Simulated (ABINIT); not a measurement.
YSc3: positron calculation (part 1 of 2)

The run: positron calculation of YSc3 (C222, 4 atoms in the cell). Method and program: Kohn-Sham DFT of a periodic cell, WC, JTH PAW PBE v2.0, no spin polarisation (ABINIT 10.8.3).

The structure was made by swapping elements on the sites of another compound; it need not be a known phase.

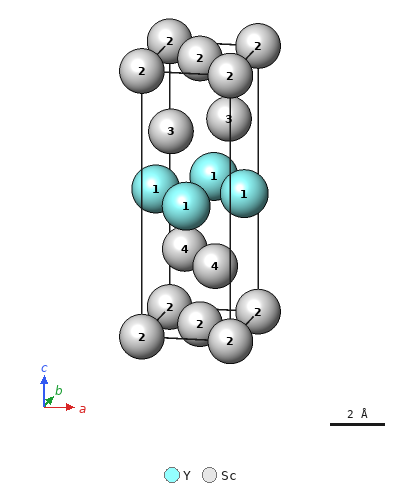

**Figure 1.** The structure (spheres-only view of the cell 2 times as large as that of the calculation, set on its symmetry axes, seen slightly off an axis; atoms are numbered from 1 in the order of the input). An atom can appear more than once, as a periodic image.

## The input
```
# Datasets
ndtset 2

# Pseudopotentials
pp_dirpath "./"
pseudos "Y.GGA_PBE-JTH.xml, Sc.GGA_PBE-JTH.xml"

# Structure
structure "poscar:POSCAR"
natom 4
chkprim 0
chksymtnons 0
tolsym 1.0e-6

# Plane-wave basis
ecut 13.0
pawecutdg 26.0

# Exchange and correlation
ixc 23

# SCF cycle
nstep 80

# Output
iomode 3
prteig 0
prtebands 0
prtwf 0

# Dataset 1: electrons
kptopt1 1
ngkpt1 7 7 2
nshiftk1 1
shiftk1 0.0 0.0 0.0
nband1 27
occopt1 7
tsmear1 0.00499791
tolvrs1 1.0e-10
prtden1 1

# Dataset 2: positron in the electrons' density
positron2 1
ixcpositron2 1
getden2 1
kptopt2 0
nkpt2 1
kpt2 0.0 0.0 0.0
nband2 1
occopt2 2
occ2 1.0
posocc2 1.0
toldfe2 1.0e-7
nline2 10
nnsclo2 2
optforces2 0
optstress2 0
prtden2 0
```

## File POSCAR
```
YSc3
1.0
    1.7071458500     -2.4138728900      0.0000000000
    1.7071458500      2.4138728900      0.0000000000
    0.0000000000      0.0000000000     10.3021726900
Y Sc
1 3
Direct
    0.5000000000      0.5000000000      0.5000000000  Y
    0.0000000000      0.0000000000      0.0000000000  Sc
    0.0000000000      0.5000000000      0.7492240100  Sc
    0.5000000000      0.0000000000      0.2507759900  Sc
```

Hardware: 1 thread of Intel Xeon (Sapphire Rapids), 32 GiB of memory available, shared host.

Launch command:
```bash
abinit run.abi > log 2>&1
```

## What the program printed
```
.Version 10.8.3 of ABINIT
 DATASET    1 : space group C2 2 2 (# 21); Bravais oC (1-face-center ortho.)
================================================================================
 Values of the parameters that define the memory need for DATASET  1.
     intxc =       0    ionmov =       0      iscf =      17    lmnmax =      18
     lnmax =       6     mgfft =      64  mpssoang =       3    mqgrid =    4469
     natom =       4  nloc_mem =       2    nspden =       1   nspinor =       1
    nsppol =       1      nsym =       4    n1xccc =       1    ntypat =       2
    occopt =       7   xclevel =       2
       mpw =        1313          nfft =       25600          nkpt =          32
 PAW method is used; the additional fine FFT grid is defined by:
   mgfftf=        90    nfftf =     65610
================================================================================
================================================================================

 DATASET    2 : space group C2 2 2 (# 21); Bravais oC (1-face-center ortho.)
================================================================================
 Values of the parameters that define the memory need for DATASET  2.
     intxc =       0    ionmov =       0      iscf =      17    lmnmax =      18
     lnmax =       6     mgfft =      64  mpssoang =       3    mqgrid =    4469
     natom =       4  nloc_mem =       2    nspden =       1   nspinor =       1
    nsppol =       1      nsym =       4    n1xccc =       1    ntypat =       2
    occopt =       2   xclevel =       2
       mpw =         661          nfft =       25600          nkpt =           1
 PAW method is used; the additional fine FFT grid is defined by:
   mgfftf=        90    nfftf =     65610
================================================================================
================================================================================

--------------------------------------------------------------------------------
------------- Echo of variables that govern the present computation ------------
--------------------------------------------------------------------------------
 -outvars: echo values of preprocessed input variables --------
            acell      1.0000000000E+00  1.0000000000E+00  1.0000000000E+00 Bohr
              amu      8.89058500E+01  4.49559100E+01
          chkprim           0
      chksymtnons           0
             ecut      1.30000000E+01 Hartree
           getden1          0
           getden2          1
              ixc          23
           jdtset        1    2
           kptopt1          1
           kptopt2          0
         kptrlatt        7    0    0      0    7    0      0    0    2
          kptrlen1     3.89365698E+01
          kptrlen2     3.00000000E+01
            natom           4
            nband1         27
            nband2          1
           ndtset           2
            ngfft          20      20      64
          ngfftdg          27      27      90
             nkpt1         32
             nkpt2          1
            nline1          4
            nline2         10
           nnsclo1          0
           nnsclo2          2
            nstep          80
             nsym           4
           ntypat           2
           occopt1          7
           occopt2          2
        optforces1          2
        optforces2          0
        optstress1          1
        optstress2          0
        pawecutdg      2.60000000E+01 Hartree
         positron1          0
         positron2          1
           prtden1          1
           prtden2          0
        prtebands           0
           prteig           0
            prtwf           0
            rprim      3.2260381135E+00 -4.5615586649E+00  0.0000000000E+00
                       3.2260381135E+00  4.5615586649E+00  0.0000000000E+00
                       0.0000000000E+00  0.0000000000E+00  1.9468284886E+01
           shiftk1     0.00000000E+00  0.00000000E+00  0.00000000E+00
           shiftk2     5.00000000E-01  5.00000000E-01  5.00000000E-01
          spgroup          21
           toldfe1     0.00000000E+00 Hartree
           toldfe2     1.00000000E-07 Hartree
           tolsym      1.00000000E-06
           tolvrs1     1.00000000E-10
           tolvrs2     0.00000000E+00
           tsmear1     4.99791000E-03 Hartree
           tsmear2     1.00000000E-02 Hartree
            typat      1  2  2  2
           useylm           1
           xangst      1.7071458500E+00  0.0000000000E+00  5.1510863450E+00
                       0.0000000000E+00  0.0000000000E+00  0.0000000000E+00
                       8.5357292500E-01  1.2069364450E+00  7.7186351345E+00
                       8.5357292500E-01 -1.2069364450E+00  2.5835375555E+00
            xcart      3.2260381135E+00  0.0000000000E+00  9.7341424430E+00
                       0.0000000000E+00  0.0000000000E+00  0.0000000000E+00
                       1.6130190567E+00  2.2807793324E+00  1.4586106470E+01
                       1.6130190567E+00 -2.2807793324E+00  4.8821784159E+00
             xred      5.0000000000E-01  5.0000000000E-01  5.0000000000E-01
                       0.0000000000E+00  0.0000000000E+00  0.0000000000E+00
                      -8.5038860960E-20  5.0000000000E-01  7.4922401000E-01
                       5.0000000000E-01 -8.5038860960E-20  2.5077599000E-01
            znucl       39.00000   21.00000

================================================================================

 chkinp: Checking input parameters for consistency, jdtset=   1.

 chkinp: Checking input parameters for consistency, jdtset=   2.

================================================================================
== DATASET  1 ==================================================================

--- !DatasetInfo
iteration_state: {dtset: 1, }
dimensions: {natom: 4, nkpt: 32, mband: 27, nsppol: 1, nspinor: 1, nspden: 1, mpw: 1313, }
cutoff_energies: {ecut:  13.0, pawecutdg:  26.0, }
electrons: {nelect:   4.40000000E+01, charge:   0.00000000E+00, occopt:   7.00000000E+00, tsmear:   4.99791000E-03, }
meta: {optdriver: 0, ionmov: 0, optcell: 0, iscf: 17, paral_kgb: 0, }
...

 Exchange-correlation functional for the present dataset will be:
  GGA: Wu Cohen functional - ixc=23
  Z. Wu and R. E. Cohen, PRB 73, 235116 (2006)

 Real(R)+Recip(G) space primitive vectors, cartesian coordinates (Bohr,Bohr^-1):
 R(1)=  3.2260381 -4.5615587  0.0000000  G(1)=  0.1549889 -0.1096117  0.0000000
 R(2)=  3.2260381  4.5615587  0.0000000  G(2)=  0.1549889  0.1096117  0.0000000
 R(3)=  0.0000000  0.0000000 19.4682849  G(3)=  0.0000000  0.0000000  0.0513656
 Unit cell volume ucvol=  5.7298130E+02 bohr^3
 Angles (23,13,12)=  9.00000000E+01  9.00000000E+01  1.09462361E+02 degrees

 Coarse grid specifications (used for wave-functions):

 getcut: wavevector=  0.0000  0.0000  0.0000  ngfft=  20  20  64
         ecut(hartree)=     13.000   => boxcut(ratio)=   2.02542

 Fine grid specifications (used for densities):

 getcut: wavevector=  0.0000  0.0000  0.0000  ngfft=  27  27  90
         ecut(hartree)=     26.000   => boxcut(ratio)=   2.01402

--- Pseudopotential description ------------------------------------------------
- pspini: atom type   1  psp file is ./Y.GGA_PBE-JTH.xml
 Pseudopotential format is: paw10
 basis_size (lnmax)=  6 (lmn_size= 18), orbitals=   0   0   1   1   2   2
 Spheres core radius: rc_sph= 2.22006614
 Shapefunction is BESSEL type: shapef(r,l)=aa(1,l)*jl(q(1,l)*r)+aa(2,l)*jl(q(2,l)*r)
 Radius for shape functions =  1.86063522
 Compensation charge density is not taken into account in XC energy/potential

- pspini: atom type   2  psp file is ./Sc.GGA_PBE-JTH.xml
 Pseudopotential format is: paw10
 basis_size (lnmax)=  6 (lmn_size= 18), orbitals=   0   0   1   1   2   2
 Spheres core radius: rc_sph= 2.41050872
 Shapefunction is BESSEL type: shapef(r,l)=aa(1,l)*jl(q(1,l)*r)+aa(2,l)*jl(q(2,l)*r)
 Radius for shape functions =  2.10063212
 Compensation charge density is not taken into account in XC energy/potential

   2.73414552E+03                                ecore*ucvol(ha*bohr**3)
--------------------------------------------------------------------------------

================================================================================

--- !BeginCycle
iteration_state: {dtset: 1, }
solver: {iscf: 17, nstep: 80, nline: 4, wfoptalg: 10, }
tolerances: {tolvrs: 1.00E-10, }
...

     iter   Etot(hartree)      deltaE(h)  residm     nres2
 ETOT  1  -178.84900219191    -1.788E+02 2.589E+00 3.850E+00
 ETOT  2  -179.72434249723    -8.753E-01 1.193E-01 2.908E+00
 ETOT  3  -179.71022431942     1.412E-02 4.578E-02 8.198E-01
 ETOT  4  -179.71240563441    -2.181E-03 1.260E-02 4.354E-01
 ETOT  5  -179.71247067546    -6.504E-05 7.892E-03 3.301E-01
 ETOT  6  -179.71166993652     8.007E-04 3.710E-03 2.407E-02
 ETOT  7  -179.71150024767     1.697E-04 3.413E-03 8.018E-03
 ETOT  8  -179.71152500491    -2.476E-05 1.286E-03 5.414E-03
 ETOT  9  -179.71151576871     9.236E-06 1.049E-03 6.932E-04
 ETOT 10  -179.71151568073     8.798E-08 9.287E-04 2.323E-04
 ETOT 11  -179.71151436596     1.315E-06 5.508E-04 5.122E-05
 ETOT 12  -179.71151407783     2.881E-07 6.420E-04 5.946E-06
 ETOT 13  -179.71151409621    -1.839E-08 3.522E-04 5.748E-06
 ETOT 14  -179.71151406427     3.194E-08 4.518E-04 5.567E-07
 ETOT 15  -179.71151406616    -1.892E-09 2.312E-04 2.600E-07
 ETOT 16  -179.71151406455     1.613E-09 3.174E-04 2.067E-08
 ETOT 17  -179.71151406465    -9.609E-11 2.360E-04 2.695E-09
 ETOT 18  -179.71151406466    -1.714E-11 2.254E-04 6.150E-10
 ETOT 19  -179.71151406466    -8.527E-13 1.698E-04 3.820E-10
 ETOT 20  -179.71151406466     2.814E-12 1.869E-04 1.578E-11

 At SCF step   20       nres2   =  1.58E-11 < tolvrs=  1.00E-10 =>converged.

 Cartesian components of stress tensor (hartree/bohr^3)
  sigma(1 1)= -1.39782608E-04  sigma(3 2)=  0.00000000E+00
  sigma(2 2)= -6.34186901E-04  sigma(3 1)=  0.00000000E+00
  sigma(3 3)= -3.98362803E-04  sigma(2 1)=  0.00000000E+00

--- !ResultsGS
iteration_state: {dtset: 1, }
comment   : Summary of ground state results
lattice_vectors:
- [  3.2260381,  -4.5615587,   0.0000000, ]
- [  3.2260381,   4.5615587,   0.0000000, ]
- [  0.0000000,   0.0000000,  19.4682849, ]
lattice_lengths: [   5.58705,    5.58705,   19.46828, ]
lattice_angles: [ 90.000,  90.000, 109.462, ] # degrees, (23, 13, 12)
lattice_volume:   5.7298130E+02
convergence: {deltae:  2.814E-12, res2:  1.578E-11, residm:  1.869E-04, diffor: null, }
etotal    :  -1.79711514E+02
entropy   :   0.00000000E+00
fermie    :   3.28080799E-01
cartesian_stress_tensor: # hartree/bohr^3
- [ -1.39782608E-04,   0.00000000E+00,   0.00000000E+00, ]
- [  0.00000000E+00,  -6.34186901E-04,   0.00000000E+00, ]
- [  0.00000000E+00,   0.00000000E+00,  -3.98362803E-04, ]
pressure_GPa:   1.1497E+01
xred      :
- [  5.0000E-01,   5.0000E-01,   5.0000E-01,  Y]
- [  0.0000E+00,   0.0000E+00,   0.0000E+00, Sc]
- [ -8.5039E-20,   5.0000E-01,   7.4922E-01, Sc]
- [  5.0000E-01,  -8.5039E-20,   2.5078E-01, Sc]
cartesian_forces: # hartree/bohr
- [ -0.00000000E+00,  -0.00000000E+00,  -0.00000000E+00, ]
- [ -0.00000000E+00,  -0.00000000E+00,  -0.00000000E+00, ]
- [ -0.00000000E+00,  -0.00000000E+00,   7.68902692E-03, ]
- [ -0.00000000E+00,  -0.00000000E+00,  -7.68902692E-03, ]
force_length_stats: {min:   0.00000000E+00, max:   7.68902692E-03, mean:   3.84451346E-03, }
...

 Integrated electronic density in atomic spheres:
 ------------------------------------------------
 Atom  Sphere_radius  Integrated_density
    1        2.22007          8.30333487
    2        2.41051          9.27451709
    3        2.41051          9.31180003
    4        2.41051          9.31180003

================================================================================

 ----iterations are completed or convergence reached----

 Mean square residual over all n,k,spin=   11.682E-07; max=  18.689E-05
 reduced coordinates (array xred) for    4 atoms
       0.500000000000      0.500000000000      0.500000000000
       0.000000000000      0.000000000000      0.000000000000
      -0.000000000000      0.500000000000      0.749224010000
       0.500000000000     -0.000000000000      0.250775990000
 rms dE/dt=  6.1112E-02; max dE/dt=  1.4969E-01; dE/dt below (all hartree)
    1       0.000000000000      0.000000000000      0.000000000000
    2       0.000000000000      0.000000000000      0.000000000000
    3       0.000000000000      0.000000000000     -0.149692166515
    4       0.000000000000      0.000000000000      0.149692166515

 cartesian coordinates (angstrom) at end:
    1      1.70714585000000     0.00000000000000     5.15108634500000
    2      0.00000000000000     0.00000000000000     0.00000000000000
    3      0.85357292500000     1.20693644500000     7.71863513451429
    4      0.85357292500000    -1.20693644500000     2.58353755548571

 cartesian forces (hartree/bohr) at end:
    1     -0.00000000000000    -0.00000000000000    -0.00000000000000
    2     -0.00000000000000    -0.00000000000000    -0.00000000000000
    3     -0.00000000000000    -0.00000000000000     0.00768902691699
    4     -0.00000000000000    -0.00000000000000    -0.00768902691699
 frms,max,avg= 3.1390321E-03 7.6890269E-03   0.000E+00  0.000E+00  0.000E+00 h/b
```

Cost: the ABINIT run behind this (4 atoms in its input) needed 66 s on one thread of Intel Xeon Platinum 8488C (Sapphire Rapids). The machine was shared with other jobs.
